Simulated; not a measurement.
**BiPd (P6_3/mmc): electron–phonon coupling and resistivity**

Question: is the lattice of BiPd (P6_3/mmc) stable, and if so, what are its coupling constant and resistivity?

Program: an electronic-structure code. Level of theory: DFT PBEsol, scalar-relativistic, plane waves, PAW. Results are calculated unless marked as measured.

## Step 1: Starting point

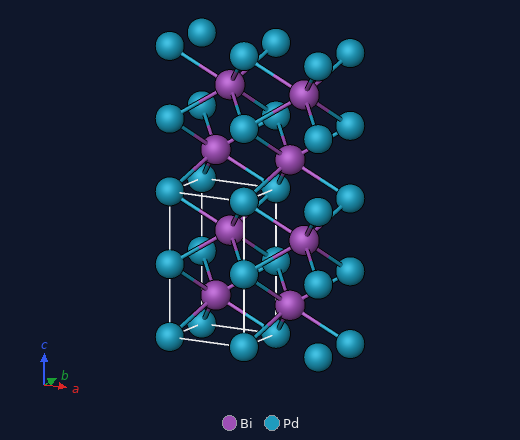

The starting structure, seen slightly off an axis (bismuth purple, palladium blue). 2×1×2 cells are drawn. Bonds to atoms that aren't drawn are left out. Some periodic images of atoms are drawn too.

As a file:

```cif
data_structure
_symmetry_space_group_name_H-M 'P6_3/mmc'
_symmetry_Int_Tables_number 194
_cell_length_a 4.2300
_cell_length_b 4.2300
_cell_length_c 5.6900
_cell_angle_alpha 90.000
_cell_angle_beta 90.000
_cell_angle_gamma 120.000
_cell_volume 88.17
loop_
_atom_site_label
_atom_site_type_symbol
_atom_site_symmetry_multiplicity
_atom_site_Wyckoff_symbol
_atom_site_fract_x
_atom_site_fract_y
_atom_site_fract_z
_atom_site_occupancy
Bi1 Bi 2 c 0.33333 0.66667 0.25000 1
Pd1 Pd 2 a 0.00000 0.00000 0.00000 1
```

## Step 2: Relaxing cell and atoms

Lattice constant and positions set the bands and the force constants, so the cell is relaxed first.

Contents of input.yaml:

```yaml
crystal:
  lattice:
    - [4.23, 0.0, 0.0]
    - [-2.115, 3.663287458, 0.0]
    - [0.0, 0.0, 5.69]
  atoms:
    - { symbol: Bi, position: [0.3333333333, 0.6666666667, 0.25] }
    - { symbol: Bi, position: [0.6666666667, 0.3333333333, 0.75] }
    - { symbol: Pd, position: [0.0, 0.0, 0.0] }
    - { symbol: Pd, position: [0.0, 0.0, 0.5] }
kpoints:
  mp_grid: { grid: [9, 9, 6] }
hamiltonian:
  xc: pbesol
scf:
  occupations: { method: gaussian, width: 0.1 }
output:
  forces: true
  stress: true
  eigenvalues: true
relax:
  adjacent_minimum: "off"
  f_tol: 0.005
  max_steps: 80
  cell: { stress_tol: 0.05 }
```

Started as:

```
$ dft run input.yaml --threads 8 --pin off --max-ram 16384MiB --backend cpu --events-out ev --progress --plain --runs-dir out
```

Numbers of over 12 decimals in the logs are rounded to 6 here.

Log:

```text
Engine: dft, aarch64-unknown-linux-gnu
Pseudopotentials: kind: paw
Pseudopotential: Bi, paw, valence charge 15, recommended cutoff 420 eV (normal), Bi.paw
Pseudopotential: Pd, paw, valence charge 18, recommended cutoff 420 eV (normal), Pd.paw
Functional definition: PBEsol
  exchange = pbesol_x
  correlation = pbesol_c
Crystal: 4 atoms, lattice volume = 88.171 Å³
Basis set: ecut = 420 eV, 1705 PW (Γ), exchange–correlation on 60×60×80 points (8 copies of the dense FFT grid, shifted against one another)
Bands: 40, of which v1, the nominal top of the filled ones, is band 33 counted from 1 (32 counted from 0)
Symmetry: 24 space group operations
Space group: P63/mmc (ITA 194), of the structure as read, at distance tolerance 4.5e-5 Å
k-points: 48 of 486
Non-local potential: Bi, projectors of the file, l = 0: 2, l = 1: 2, l = 2: 2, l = 3: 2
Non-local potential: Pd, projectors of the file, l = 0: 2, l = 1: 2, l = 2: 2, l = 3: 1
PAW form: soft (Blöchl's): semilocal exchange-correlation on the pseudo side does not see the compensation charge
PAW frozen core: Bi, regenerated for the run's functional, and the local potential with it (the file was generated under x = pbe(κ = 0.804, μ = 0.219515), c = pbe(β = 0.066725))
PAW frozen core: Pd, regenerated for the run's functional, and the local potential with it (the file was generated under x = pbe(κ = 0.804, μ = 0.219515), c = pbe(β = 0.066725))
PAW one-centre angular grid: Bi, 590 points (default); XC on 64 Gauss nodes
PAW one-centre angular grid: Pd, 590 points (default); XC on 64 Gauss nodes
Initial density: superposition of atomic densities (neutral atoms: chi_scale 0, normalization atom), corrected by the library's trained network
Initial wavefunctions: pseudopotential atomic-orbital guess
Functional: x = pbesol(κ = 0.804, μ = 0.123457), c = pbesol(β = 0.046)
SCF iter   1: F=—  HF=-38298.603169 eV  |F-HF|=—  |Δ(HF+E_count)|=         —  Δρ=7.48e-3  dr2=5.49e-2  ethr=1.77e-3  ⟨swp⟩=6.6  Hψ=7688  notcnv=0  defer=9
preconditioner: auto → LDOS  [metal: Δε(μ)=0.108 eV  Ē_g=15.824 eV  σ=0.100 eV  W_gap=0.46  n_scr=22 (ndim 8)  ℏωp=28.0 eV  f_vac=0.015  D(μ)=2.70/eV (n_scr^D=22)  β→1.0]
SCF iter   2: F=—  HF=-38298.598845 eV  |F-HF|=—  |Δ(HF+E_count)|=   4.32e-3  Δρ=5.30e-3  dr2=1.96e-2  ethr=8.32e-5  ⟨swp⟩=2.0  Hψ=3992  notcnv=0  defer=61
SCF iter   3: F=—  HF=-38298.593580 eV  |F-HF|=—  |Δ(HF+E_count)|=   5.27e-3  Δρ=7.54e-4  dr2=6.14e-4  ethr=2.97e-5  ⟨swp⟩=2.0  Hψ=3298  notcnv=0  defer=61
SCF iter   4: F=—  HF=-38298.593481 eV  |F-HF|=—  |Δ(HF+E_count)|=   9.90e-5  Δρ=7.77e-5  dr2=7.54e-6  ethr=9.30e-7  ⟨swp⟩=2.0  Hψ=2323  notcnv=0  defer=61
SCF iter   5: F=—  HF=-38298.593447 eV  |F-HF|=—  |Δ(HF+E_count)|=   3.38e-5  Δρ=1.80e-5  dr2=1.77e-7  ethr=1.14e-8  ⟨swp⟩=2.0  Hψ=2457  notcnv=0  defer=61
SCF iter   6: F=-38298.593447 eV  HF=-38298.593447 eV  |F-HF|=1.12e-9  |Δ(HF+E_count)|=   2.74e-8  Δρ=3.50e-6  dr2=5.73e-9  ethr=1.52e-10  ⟨swp⟩=9.8  Hψ=9347  notcnv=0
SCF 1 converged in 6 iterations: F = -38298.593447 eV  dr2 = 5.73e-9
  greatest PAW one-centre occupation: 0.999 electrons in one spin orbital (limit 2), on the Pd atom at site 3 (counted from 0), in its partial waves of l = 0
relax step   1: F+E_penalty+E_count = -38298.59344737 eV  Δ(F+E_penalty+E_count) = +0.000e0 eV  max|allowed force component| = 3.701e-17 eV/Å  Δτ_max = 0.0000 Å  P = +0.195 GPa  Ω = 88.171 Å³  (6 SCF iters, dr2 threshold 1.00e-7 eV, accepted)
Crystal: 4 atoms, lattice volume = 88.628 Å³
Basis set: ecut = 420 eV, 1741 PW (Γ), exchange–correlation on 60×60×80 points (8 copies of the dense FFT grid, shifted against one another)
Initial density: handed on by an earlier stage of this run
Initial wavefunctions: those handed on with the density
iter 1 solved again at ethr=1.14e-6 eV; its pass at ethr=3.10e-3 eV (dr2=7.52e-4 eV) is discarded
SCF iter   1: F=—  HF=-38298.596227 eV  |F-HF|=—  |Δ(HF+E_count)|=         —  Δρ=1.36e-3  dr2=8.98e-4  ethr=1.14e-6  ⟨swp⟩=2.0  Hψ=10154  notcnv=0
preconditioner: auto → LDOS  [metal: Δε(μ)=0.014 eV  Ē_g=15.824 eV  σ=0.100 eV  W_gap=0.08  n_scr=22 (ndim 8)  ℏωp=27.9 eV  f_vac=0.013  D(μ)=2.71/eV (n_scr^D=22)  β→1.0]
SCF iter   2: F=—  HF=-38298.596007 eV  |F-HF|=—  |Δ(HF+E_count)|=   2.21e-4  Δρ=3.66e-4  dr2=5.22e-5  ethr=1.14e-6  ⟨swp⟩=2.1  Hψ=3339  notcnv=0
SCF iter   3: F=—  HF=-38298.595985 eV  |F-HF|=—  |Δ(HF+E_count)|=   2.14e-5  Δρ=1.25e-4  dr2=9.97e-6  ethr=7.90e-8  ⟨swp⟩=2.0  Hψ=3501  notcnv=0
SCF iter   4: F=—  HF=-38298.595983 eV  |F-HF|=—  |Δ(HF+E_count)|=   2.11e-6  Δρ=5.05e-5  dr2=9.66e-7  ethr=1.51e-8  ⟨swp⟩=2.0  Hψ=2464  notcnv=0
SCF iter   5: F=-38298.595983 eV  HF=-38298.595983 eV  |F-HF|=4.01e-8  |Δ(HF+E_count)|=   3.78e-7  Δρ=1.11e-5  dr2=6.54e-8  ethr=6.06e-10  ⟨swp⟩=6.1  Hψ=7366  notcnv=0
SCF 2 converged in 5 iterations: F = -38298.595983 eV  dr2 = 6.54e-8
relax step   2: F+E_penalty+E_count = -38298.59598280 eV  Δ(F+E_penalty+E_count) = -2.535e-3 eV  max|allowed force component| = 4.626e-17 eV/Å  Δτ_max = 0.0000 Å  P = -0.353 GPa  Ω = 88.628 Å³  energy of the carried Pulay correction = -1.236e-4 eV  (5 SCF iters, dr2 threshold 4.00e-7 eV, accepted)
Crystal: 4 atoms, lattice volume = 88.015 Å³
Basis set: ecut = 420 eV, 1729 PW (Γ), exchange–correlation on 60×60×80 points (8 copies of the dense FFT grid, shifted against one another)
iter 1 solved again at ethr=3.21e-6 eV; its pass at ethr=3.10e-3 eV (dr2=2.12e-3 eV) is discarded
SCF iter   1: F=—  HF=-38298.596382 eV  |F-HF|=—  |Δ(HF+E_count)|=         —  Δρ=1.42e-3  dr2=1.77e-3  ethr=3.21e-6  ⟨swp⟩=2.1  Hψ=9465  notcnv=0
preconditioner: auto → LDOS  [metal: Δε(μ)=0.020 eV  Ē_g=15.866 eV  σ=0.100 eV  W_gap=0.11  n_scr=22 (ndim 8)  ℏωp=28.0 eV  f_vac=0.013  D(μ)=2.73/eV (n_scr^D=22)  β→1.0]
SCF iter   2: F=—  HF=-38298.596095 eV  |F-HF|=—  |Δ(HF+E_count)|=   2.86e-4  Δρ=6.04e-4  dr2=2.25e-4  ethr=2.69e-6  ⟨swp⟩=2.0  Hψ=2473  notcnv=0
SCF iter   3: F=—  HF=-38298.596053 eV  |F-HF|=—  |Δ(HF+E_count)|=   4.20e-5  Δρ=2.05e-4  dr2=3.63e-5  ethr=3.41e-7  ⟨swp⟩=2.0  Hψ=3456  notcnv=0
SCF iter   4: F=—  HF=-38298.596046 eV  |F-HF|=—  |Δ(HF+E_count)|=   7.33e-6  Δρ=4.22e-5  dr2=1.56e-6  ethr=5.50e-8  ⟨swp⟩=2.0  Hψ=2392  notcnv=0
SCF iter   5: F=-38298.596046 eV  HF=-38298.596046 eV  |F-HF|=1.15e-8  |Δ(HF+E_count)|=   2.42e-7  Δρ=5.87e-6  dr2=2.58e-8  ethr=6.06e-10  ⟨swp⟩=6.4  Hψ=8500  notcnv=0
SCF 3 converged in 5 iterations: F = -38298.596046 eV  dr2 = 2.58e-8
  greatest PAW one-centre occupation: 0.999 electrons in one spin orbital (limit 2), on the Pd atom at site 2 (counted from 0), in its partial waves of l = 0
relax step   3: F+E_penalty+E_count = -38298.59604574 eV  Δ(F+E_penalty+E_count) = -6.294e-5 eV  max|allowed force component| = 3.701e-17 eV/Å  Δτ_max = 0.0000 Å  P = +0.373 GPa  Ω = 88.015 Å³  energy of the carried Pulay correction = +3.930e-5 eV  (5 SCF iters, dr2 threshold 4.00e-7 eV, rejected (line search))
[...]
relax step   4: F+E_penalty+E_count = -38298.59657448 eV  Δ(F+E_penalty+E_count) = -5.917e-4 eV  max|allowed force component| = 3.701e-17 eV/Å  Δτ_max = 0.0000 Å  P = -0.004 GPa  Ω = 88.329 Å³  energy of the carried Pulay correction = -4.423e-5 eV  (7 SCF iters, accepted)
Initial wavefunctions: pseudopotential atomic-orbital guess (no wavefunctions were taken with the density)
iter 1 solved again at ethr=3.69e-8 eV; its pass at ethr=3.10e-3 eV (dr2=2.44e-5 eV) is discarded
SCF iter   1: F=—  HF=-38298.596564 eV  |F-HF|=—  |Δ(HF+E_count)|=         —  Δρ=9.78e-5  dr2=2.15e-7  ethr=3.69e-8  ⟨swp⟩=3.9  Hψ=13557  notcnv=0
preconditioner: auto → LDOS  [metal: Δε(μ)=0.021 eV  Ē_g=15.847 eV  σ=0.100 eV  W_gap=0.12  n_scr=22 (ndim 8)  ℏωp=27.9 eV  f_vac=0.013  D(μ)=2.72/eV (n_scr^D=22)  β→1.0]
SCF iter   2: F=—  HF=-38298.596603 eV  |F-HF|=—  |Δ(HF+E_count)|=   3.87e-5  Δρ=4.61e-6  dr2=6.09e-9  ethr=3.26e-10  ⟨swp⟩=2.0  Hψ=3405  notcnv=0
SCF iter   3: F=—  HF=-38298.596603 eV  |F-HF|=—  |Δ(HF+E_count)|=   2.26e-9  Δρ=1.54e-6  dr2=8.75e-10  ethr=9.23e-12  ⟨swp⟩=2.0  Hψ=3502  notcnv=0
SCF iter   4: F=-38298.596603 eV  HF=-38298.596603 eV  |F-HF|=4.37e-11  |Δ(HF+E_count)|=  4.00e-10  Δρ=3.28e-7  dr2=3.89e-11  ethr=1.00e-12  ⟨swp⟩=4.5  Hψ=9662  notcnv=0
SCF 5 converged in 4 iterations: F = -38298.596603 eV  dr2 = 3.89e-11
relax step   5: F+E_penalty+E_count = -38298.59660258 eV  Δ(F+E_penalty+E_count) = -2.810e-5 eV  max|allowed force component| = 3.701e-17 eV/Å  Δτ_max = 0.0000 Å  P = -0.005 GPa  Ω = 88.329 Å³  stress off target by 1.12e-2 GPa  SCF on the basis re-selected at this cell (its energy is not comparable with the rows above)  (4 SCF iters)
basis re-selected at this cell: Δ(F+E_penalty+E_count) = -2.810e-5 eV, ΔP = -0.001 GPa vs the last step (what re-selecting the basis moved, of the pressure what is left beyond the Pulay correction that the steps carried, after the strain that the cell walked since its last selection, with what the two solves' SCF thresholds leave and, on support functions, any second-order correction that the steps lacked; it is no m [...]
SCF converged after 4 iterations
Free energy (F): -38298.596603 eV
Harris-Foulkes:  -38298.596603 eV  (|F-HF|=4.37e-11)
Internal energy: -38298.583023 eV  (E = F + TS)
E sigma→0 (E₀):  -38298.589813 eV
Entropy (-TS):   -0.013580 eV (-3.395 meV/atom)
Fermi energy:    14.868411 eV
--- Per-component energies (eV) ---
  E_band       = -536.682823
  E_kinetic    = 1638.467723
  E_local      = -7450.959413  (includes V_loc(G=0)·N_el)
  E_nonlocal   = 1564.835436
  E_hartree    = 2831.454978
  E_xc         = -636.475998
  E_vxc        = -711.705942  (∫ρ·V_xc dr)
  E_paw        = -28393.148348  (= ΣΔE_a)
  E_vpaw       = -1240.230476  (= ΣTr[D̂ρ^β])
  E_aug_tail   = -0.000482  (compensation charges beyond the density's cutoff)
  E_ewald      = -7853.541472
  E_core_change = 0.784553  (= ΣΔE_core)
  E_smearing   = -0.013580  (= −TS)
  E_closure    = -0.000000  (closes the sum)
  Σ components = -38298.596603   (vs F -38298.596603, Δ=0.00e0)
--- Forces (eV/Å), atoms counted from 1 ---
  atom   1  Bi     0.00000000    -0.00000000     0.00000000
  atom   2  Bi    -0.00000000     0.00000000     0.00000000
  atom   3  Pd     0.00000000     0.00000000    -0.00000000
  atom   4  Pd    -0.00000000     0.00000000     0.00000000
  max |Σ_I F_I| component: 9.25e-18 eV/Å
--- Stress (GPa, compression-positive) ---
       -0.001612       0.000000       0.000000
        0.000000      -0.001612       0.000000
        0.000000       0.000000      -0.011192
  P = ⅓ Tr σ = -0.0048 GPa (-0.048 kbar)
--- Band table (eV; the first three rows and the last of 48) ---
  k-point 0: bands = [... 29 lower, 12.9034, 15.0358, 15.7235, 15.7235, 17.7293, 17.9844, 17.9844, 18.0150, ... 3 higher]
  k-point 1: bands = [... 29 lower, 12.7153, 14.6706, 16.0135, 16.0135, 16.6792, 17.9183, 17.9183, 18.1282, ... 3 higher]
  k-point 2: bands = [... 29 lower, 12.3534, 14.0491, 15.1622, 16.6362, 16.6362, 17.6922, 17.6922, 19.0334, ... 3 higher]
  k-point 47: bands = [... 29 lower, 12.0544, 12.7649, 12.7649, 13.3211, 13.3211, 19.0217, 19.0217, 21.1907, ... 3 higher]
--- Relaxed structure (4 steps of the walk, 3 accepted, 1 SCFs on fresh bases) ---
  F+E_penalty+E_count = -38298.59660258 eV   max|allowed force component| = 3.701e-17 eV/Å   (the final SCF, on the basis selected at the relaxed cell)
  cell:  # Å, volume = 88.3290 Å³
    - [4.258221, 0.0, 0.0]
    - [-2.129110, 3.687727, 0.0]
    - [0.0, 0.0, 5.624920]
  atoms:
    - { symbol: Bi, position: [0.333333, 0.666667, 0.250000] }
    - { symbol: Bi, position: [0.666667, 0.333333, 0.750000] }
    - { symbol: Pd, position: [0, 0, 0] }
    - { symbol: Pd, position: [0, 0, 0.500000] }
```

Elapsed: 5.3 s, on 8 threads of Arm Neoverse V2, shared host; peak memory 0.56 GiB.

Relaxation path:

```tsv
step	energy less that of the first step (eV)	largest force component (eV/Å)	pressure (GPa)	volume (Å³)
1	0.0000	0.0000	0.19	88.17
2	-0.0025	0.0000	-0.35	88.63
3	-0.0026	0.0000	0.37	88.02
4	-0.0031	0.0000	0.00	88.33
5*	-0.0032	0.0000	0.00	88.33
```

Relaxation steps marked * repeat the geometry before them on a plane-wave basis chosen anew for their cell, so energy and pressure can jump there. Relaxation step 3 was tried and not accepted.

Forces are held to the 24 operations that the run works with; a distortion that breaks them can't arise in this run.

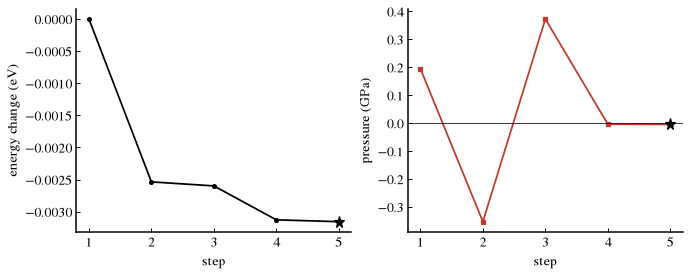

Energy and pressure along the relaxation. Stars mark steps on a basis chosen anew.

```tsv
conventional cell, symmetrised	before	after	change
a (Å)	4.230	4.258	+0.7 %
b (Å)	4.230	4.258	+0.7 %
c (Å)	5.690	5.625	-1.1 %
volume (Å³/atom)	22.04	22.08	+0.2 %
```

Final coordinates:

```cif
data_structure
_symmetry_space_group_name_H-M 'P 1'
_symmetry_Int_Tables_number 1
_cell_length_a 4.2582
_cell_length_b 4.2582
_cell_length_c 5.6249
_cell_angle_alpha 90.000
_cell_angle_beta 90.000
_cell_angle_gamma 120.000
_cell_volume 88.33
loop_
_atom_site_label
_atom_site_type_symbol
_atom_site_fract_x
_atom_site_fract_y
_atom_site_fract_z
_atom_site_occupancy
Bi1 Bi 0.33333 0.66667 0.25000 1
Bi2 Bi 0.66667 0.33333 0.75000 1
Pd3 Pd 0.00000 0.00000 0.00000 1
Pd4 Pd 0.00000 0.00000 0.50000 1
```

Numbers from this step:

```
pressure          : -0.004806 GPa
volume per atom   : 22.08 Å³
metallic on mesh  : yes
gap on the k-mesh : 0 eV
```

The largest force is now zero by symmetry and the largest stress component 0.011 GPa.

## Step 3: Tight relaxation

No force is left; the cell is relaxed once more with another smearing and tight thresholds.

Contents of input.yaml:

```yaml
crystal:
  lattice:
    - [4.2582207729, 0.0, 0.0]
    - [-2.1291103865, 3.6877273643, 0.0]
    - [0.0, 0.0, 5.6249195665]
  atoms:
    - { symbol: Bi, position: [0.3333333333, 0.6666666667, 0.25] }
    - { symbol: Bi, position: [0.6666666667, 0.3333333333, 0.75] }
    - { symbol: Pd, position: [0.0, 0.0, 0.0] }
    - { symbol: Pd, position: [0.0, 0.0, 0.5] }
kpoints:
  mp_grid: { grid: [9, 9, 6] }
hamiltonian:
  xc: pbesol
scf:
  occupations: { method: methfessel_paxton, width: 0.2 }
output:
  forces: true
  stress: true
  eigenvalues: true
relax:
  adjacent_minimum: "off"
  f_tol: 0.001
  max_steps: 60
  cell: { stress_tol: 0.01 }
```

Log:

```text
[the first part of the log is left out]
  E_aug_tail   = -0.000484  (compensation charges beyond the density's cutoff)
  E_ewald      = -7854.322571
  E_core_change = 0.784553  (= ΣΔE_core)
  E_smearing   = -0.001123  (= −TS)
  E_closure    = -0.000000  (closes the sum)
  Σ components = -38298.591671   (vs F -38298.591671, Δ=0.00e0)
[...]
--- Stress (GPa, compression-positive) ---
       -0.000486      -0.000000      -0.000000
       -0.000000      -0.000486      -0.000000
       -0.000000      -0.000000       0.002021
  P = ⅓ Tr σ = 0.0003 GPa (0.003 kbar)
--- Band table (eV; the first three rows and the last of 48) ---
[...]
--- Relaxed structure (3 steps of the walk, 2 accepted, 1 SCFs on fresh bases) ---
[...]
cell:  # Å, volume = 88.3041 Å³
    - [4.257654, 2.8863610576742707e-11, 0]
    - [-2.128827, 3.687237, 0]
    - [0, 0, 5.624828]
  atoms:
    - { symbol: Bi, position: [0.333333, 0.666667, 0.25] }
    - { symbol: Bi, position: [0.666667, 0.333333, 0.750000] }
    - { symbol: Pd, position: [0, 0, 0] }
    - { symbol: Pd, position: [0, 0, 0.5] }
```

Elapsed: 4.5 s, on 8 threads; peak memory 0.56 GiB; 31 s of CPU time.

Little changed from the start: no atom moved by 0.005 Å and no cell edge by 0.1 %.

This step gave:

```yaml
pressure: 3.50e-4 GPa
```

The largest force is now zero by symmetry and the largest stress component 0.0020 GPa, small enough for phonons.

[end of part 1 of 3]

[Logs are printed without paths, hosts, clocks, repeated set-up lines and the standing remarks that a program may print on its own settings, such as how far it seeks lower states.]

[Hosts, paths, dates, database ids (printed as entryN), source tags and the programs' standing remarks are cut or masked in the printed files.]
